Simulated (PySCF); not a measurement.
**Al: 7 runs along one coordinate**

System: Al (1 atom in the cell).
Method: Kohn-Sham DFT of a periodic cell in Gaussian orbitals, PBEsol, DZVP-MOLOPT-SR/GTH-PBE, no spin polarisation (PySCF 2.14.0).

The 7 runs differ only in the geometry, by an even scaling of the cell at fixed fractional positions. The structure derives from a Materials Project entry.

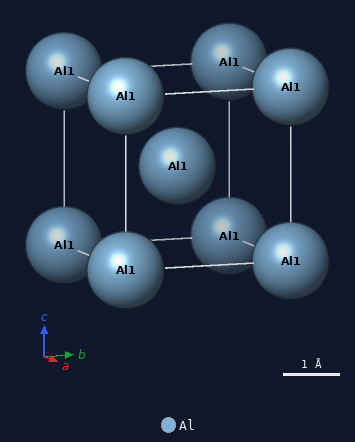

Figure 1. The structure of run 4 (spheres-only view of the cell 2 times as large as that of the calculation, set on its symmetry axes, seen slightly off an axis; atoms are numbered from 1 in the order of the input). An atom can appear more than once, as a periodic image.

### The input of run 4
```python
import json
import numpy as np
from pyscf.pbc import gto, scf, dft, df
from pyscf.pbc.tools import pyscf_ase
import spglib
from ase import Atoms
from ase.io import read

conv = read('Al.cif')
a, x, z = spglib.find_primitive((conv.cell[:], conv.get_scaled_positions(), conv.numbers), symprec=1e-4)
atoms = Atoms(z, cell=a, scaled_positions=x, pbc=True)
cell = pyscf_ase.cell_from_ase(atoms)
cell.basis = 'DZVP-MOLOPT-SR-GTH-q3'
cell.pseudo = 'GTH-PBE-q3'
cell.ke_cutoff = 50  # hartree
cell.exp_to_discard = 0.02
cell.precision = 1e-08
cell.max_memory = 5040  # MB
cell.verbose = 4
cell.build()

res = {}
kpts = cell.make_kpts([8, 8, 8])
mf = dft.KRKS(cell, kpts, xc='pbesol')
mf = mf.multigrid_numint()
mf = mf.smearing(sigma=0.00183747, method='fermi')  # hartree
mf.conv_tol = 1e-07
mf.max_cycle = 60

atoms.calc = pyscf_ase.PySCF(method=mf)
print('ASE energy = %.8f eV' % atoms.get_potential_energy())
mf = atoms.calc.method_scan
res.update(converged=bool(mf.converged), e_tot=mf.e_tot, nelec=cell.nelectron, nao=cell.nao, mesh=list(map(int, cell.mesh)), a=cell.lattice_vectors().tolist(), coords=cell.atom_coords().tolist(),
           mo_energy=[np.real(x).tolist() for x in mf.mo_energy], mo_occ=[np.real(x).tolist() for x in mf.mo_occ])
res.update(e_free=mf.e_free, e_zero=mf.e_zero)
res.update(kpts=cell.get_scaled_kpts(kpts).tolist())
res['parts'] = {k: float(np.real(v)) for k, v in mf.scf_summary.items() if np.isscalar(v)}
json.dump(res, open('results.json', 'w'))
if not mf.converged:
    raise SystemExit('SCF not converged')

print('levels (eV)')
for i, kp in enumerate(res['kpts'][:40]):
    print('k %7.4f %7.4f %7.4f  ' % tuple(kp), ' '.join('%.3f' % (x * 27.211386) for x in res['mo_energy'][i][:7]))

# Mulliken populations
dm, s = np.asarray(mf.make_rdm1()), np.asarray(mf.get_ovlp())
sites = cell.aoslice_by_atom()[:, 2:]
tot = np.einsum('kij,kji->i', dm, s).real / len(kpts)
res['mulliken'] = [cell.atom_charge(i) - tot[a0:a1].sum() for i, (a0, a1) in enumerate(sites)]
print('Mulliken charges', np.round(res['mulliken'], 5))
res['done'] = True
json.dump(res, open('results.json', 'w'))
```

### File Al.cif of run 4
```
data_Al
_cell_length_a 3.18243738
_cell_length_b 3.18243738
_cell_length_c 3.18243738
_cell_angle_alpha 90.00000000
_cell_angle_beta 90.00000000
_cell_angle_gamma 90.00000000
_space_group_name_H-M_alt 'Im-3m'
_space_group_name_Hall '-I 4 2 3'
_space_group_IT_number 229
loop_
_space_group_symop_operation_xyz
'x,y,z'
'-x,-y,-z'
'-y,x,z'
'y,-x,-z'
'-x,-y,z'
'x,y,-z'
'y,-x,z'
'-y,x,-z'
'x,-y,-z'
'-x,y,z'
'-y,-x,-z'
'y,x,z'
'-x,y,-z'
'x,-y,z'
'y,x,-z'
'-y,-x,z'
'z,x,y'
'-z,-x,-y'
'z,-y,x'
'-z,y,-x'
'z,-x,-y'
'-z,x,y'
'z,y,-x'
'-z,-y,x'
'-z,x,-y'
'z,-x,y'
'-z,-y,-x'
'z,y,x'
'-z,-x,y'
'z,x,-y'
'-z,y,x'
'z,-y,-x'
'y,z,x'
'-y,-z,-x'
'x,z,-y'
'-x,-z,y'
'-y,z,-x'
'y,-z,x'
'-x,z,y'
'x,-z,-y'
'-y,-z,x'
'y,z,-x'
'-x,-z,-y'
'x,z,y'
'y,-z,-x'
'-y,z,x'
'x,-z,y'
'-x,z,-y'
'x+1/2,y+1/2,z+1/2'
'-x+1/2,-y+1/2,-z+1/2'
'-y+1/2,x+1/2,z+1/2'
'y+1/2,-x+1/2,-z+1/2'
'-x+1/2,-y+1/2,z+1/2'
'x+1/2,y+1/2,-z+1/2'
'y+1/2,-x+1/2,z+1/2'
'-y+1/2,x+1/2,-z+1/2'
'x+1/2,-y+1/2,-z+1/2'
'-x+1/2,y+1/2,z+1/2'
'-y+1/2,-x+1/2,-z+1/2'
'y+1/2,x+1/2,z+1/2'
'-x+1/2,y+1/2,-z+1/2'
'x+1/2,-y+1/2,z+1/2'
'y+1/2,x+1/2,-z+1/2'
'-y+1/2,-x+1/2,z+1/2'
'z+1/2,x+1/2,y+1/2'
'-z+1/2,-x+1/2,-y+1/2'
'z+1/2,-y+1/2,x+1/2'
'-z+1/2,y+1/2,-x+1/2'
'z+1/2,-x+1/2,-y+1/2'
'-z+1/2,x+1/2,y+1/2'
'z+1/2,y+1/2,-x+1/2'
'-z+1/2,-y+1/2,x+1/2'
'-z+1/2,x+1/2,-y+1/2'
'z+1/2,-x+1/2,y+1/2'
'-z+1/2,-y+1/2,-x+1/2'
'z+1/2,y+1/2,x+1/2'
'-z+1/2,-x+1/2,y+1/2'
'z+1/2,x+1/2,-y+1/2'
'-z+1/2,y+1/2,x+1/2'
'z+1/2,-y+1/2,-x+1/2'
'y+1/2,z+1/2,x+1/2'
'-y+1/2,-z+1/2,-x+1/2'
'x+1/2,z+1/2,-y+1/2'
'-x+1/2,-z+1/2,y+1/2'
'-y+1/2,z+1/2,-x+1/2'
'y+1/2,-z+1/2,x+1/2'
'-x+1/2,z+1/2,y+1/2'
'x+1/2,-z+1/2,-y+1/2'
'-y+1/2,-z+1/2,x+1/2'
'y+1/2,z+1/2,-x+1/2'
'-x+1/2,-z+1/2,-y+1/2'
'x+1/2,z+1/2,y+1/2'
'y+1/2,-z+1/2,-x+1/2'
'-y+1/2,z+1/2,x+1/2'
'x+1/2,-z+1/2,y+1/2'
'-x+1/2,z+1/2,-y+1/2'
loop_
_atom_site_label
_atom_site_type_symbol
_atom_site_symmetry_multiplicity
_atom_site_Wyckoff_symbol
_atom_site_fract_x
_atom_site_fract_y
_atom_site_fract_z
_atom_site_occupancy
Al1 Al 2 a 0.0000000000 0.0000000000 0.0000000000 1
```

Command:
```bash
OMP_NUM_THREADS=4 python -u run.py > log
```

Lattice vectors (Å) and fractional positions of run 4:
```
  -1.591219    1.591219    1.591219
   1.591219   -1.591219    1.591219
   1.591219    1.591219   -1.591219
Al  0.000000  0.000000  0.000000
```

Run 5 has the same physical settings and fractional positions; its lattice vectors (Å) are:
```
  -1.601757    1.601757    1.601757
   1.601757   -1.601757    1.601757
   1.601757    1.601757   -1.601757
```

### Results, with one run withheld

| run | volume per atom (Å³) | free energy per atom, from the lowest run given (meV) |
| --- | --- | --- |
| 1 | 15.149 | 45.97 |
| 2 | 15.471 | 29.85 |
| 3 | 15.793 | 17.53 |
| 4 | 16.116 | 8.65 |
| 5 | 16.438 | ? |
| 6 | 16.760 | 0.13 |
| 7 | 17.083 | 0.00 |

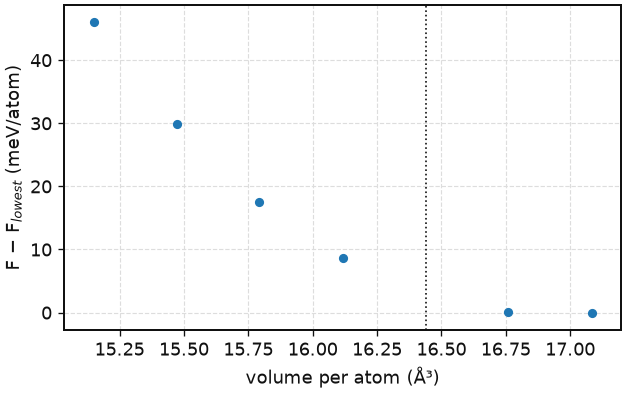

Figure 2. Free energy per atom of the runs given; the dotted line marks run 5.

Fit the runs given and predict run 5.

A cubic polynomial in V^(−2/3) (the Birch–Murnaghan form), fitted to the 6 runs given, misses them by at most 0.01 meV per atom. With x = V^(−2/3) − 0.15724 Å⁻², it reads F = 10.479 + 3802.8 x + 3.3426e+05 x² − 4.5204e+05 x³ (meV per atom). At run 5 it gives 2.94 meV per atom, and the run itself gives 2.93. The fit has its minimum at 16.939 Å³ per atom, where V d²F/dV² gives 66.1 GPa: the bulk modulus at this level, since symmetry fixes the shape and the positions.

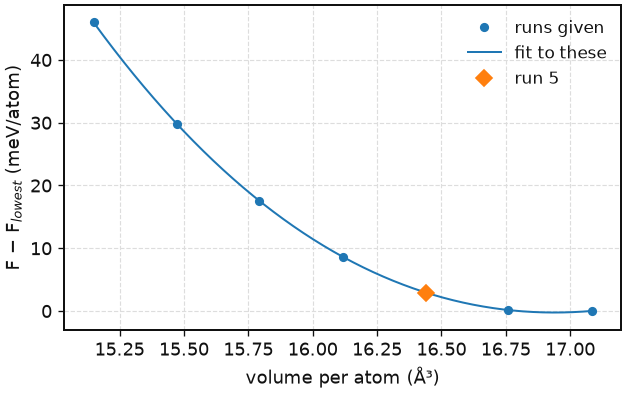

Figure 3. The fit and the withheld run.

### Output, shortened to warnings, some set-up lines, iterations and results (run 5)
```
[...]
cycle= 1 E= -2.06461997787922  delta_E= 0.0138  |g|= 0.228  |ddm|= 43.2
cycle= 2 E= -2.0646999029802  delta_E= -7.99e-05  |g|= 0.00811  |ddm|= 3.22
cycle= 3 E= -2.06469883914631  delta_E= 1.06e-06  |g|= 0.000177  |ddm|= 0.11
cycle= 4 E= -2.06469885352633  delta_E= -1.44e-08  |g|= 1.25e-07  |ddm|= 0.00195
    sigma = 0.00183747  Optimized mu = 0.300690627589  entropy = 0.14881904499
nelec by numeric integration = 3.000000000000021
    Total E(T) = -2.0646988535394  Free energy = -2.06497230407  E0 = -2.0648355788047
Extra cycle  E= -2.0646988535394  delta_E= -1.31e-11  |g|= 4.46e-09  |ddm|= 1.55e-06
converged SCF energy = -2.0646988535394
ASE energy = -56.18331752 eV
levels (eV)
k  0.0000  0.0000  0.0000   -3.106 21.511 21.511 21.511 22.971 22.971 22.971
k -0.0000  0.0000  0.1250   -2.667 17.906 19.554 20.583 22.110 24.376 25.028
k -0.0000  0.0000  0.2500   -1.340 12.463 17.802 18.713 20.349 22.497 27.072
k -0.0000  0.0000  0.3750   0.860 7.795 16.765 17.230 19.024 21.220 28.618
k -0.0000  0.0000  0.5000   3.676 4.165 16.423 16.700 18.572 20.742 29.625
k  0.0000 -0.0000  0.6250   0.860 7.795 16.765 17.230 19.024 21.220 28.618
k -0.0000  0.0000  0.7500   -1.340 12.463 17.802 18.713 20.349 22.497 27.072
k -0.0000  0.0000  0.8750   -2.667 17.906 19.554 20.583 22.110 24.376 25.028
k -0.0000  0.1250  0.0000   -2.667 17.906 19.554 20.583 22.110 24.376 25.028
k -0.0000  0.1250  0.1250   -1.787 15.277 15.519 18.675 22.704 23.401 26.095
k -0.0000  0.1250  0.2500   -0.020 10.321 13.683 17.078 21.684 23.487 26.940
k -0.0000  0.1250  0.3750   2.598 6.089 12.817 16.239 20.822 23.544 28.133
k  0.0000  0.1250  0.5000   2.598 6.089 12.817 16.239 20.822 23.544 28.133
k -0.0000  0.1250  0.6250   -0.020 10.321 13.683 17.078 21.684 23.487 26.940
k -0.0000  0.1250  0.7500   -1.787 15.277 15.519 18.675 22.704 23.401 26.095
k -0.0000  0.1250  0.8750   -2.667 17.906 19.554 20.583 22.110 24.376 25.028
k -0.0000  0.2500  0.0000   -1.340 12.463 17.802 18.713 20.349 22.497 27.072
k -0.0000  0.2500  0.1250   -0.020 10.321 13.683 17.078 21.684 23.487 26.940
k -0.0000  0.2500  0.2500   2.167 8.736 9.418 15.876 23.452 23.552 28.099
k  0.0000  0.2500  0.3750   4.933 5.462 8.709 15.457 23.229 25.313 26.575
k -0.0000  0.2500  0.5000   2.167 8.736 9.418 15.876 23.452 23.552 28.099
k -0.0000  0.2500  0.6250   -0.020 10.321 13.683 17.078 21.684 23.487 26.940
k -0.0000  0.2500  0.7500   -1.340 12.463 17.802 18.713 20.349 22.497 27.072
k -0.0000  0.2500  0.8750   -1.787 15.277 15.519 18.675 22.704 23.401 26.095
k -0.0000  0.3750  0.0000   0.860 7.795 16.765 17.230 19.024 21.220 28.618
k -0.0000  0.3750  0.1250   2.598 6.089 12.817 16.239 20.822 23.544 28.133
k  0.0000  0.3750  0.2500   4.933 5.462 8.709 15.457 23.229 25.313 26.575
k -0.0000  0.3750  0.3750   4.933 5.462 8.709 15.457 23.229 25.313 26.575
k -0.0000  0.3750  0.5000   2.598 6.089 12.817 16.239 20.822 23.544 28.133
k -0.0000  0.3750  0.6250   0.860 7.795 16.765 17.230 19.024 21.220 28.618
k  0.0000  0.3750  0.7500   -0.020 10.321 13.683 17.078 21.684 23.487 26.940
[...]
```

Time and hardware: 7 timed runs behind this took 29 to 32 s of wall time each (median 31 s), on 4 threads of Arm Neoverse V2. The hosts were shared, so the times are rough.
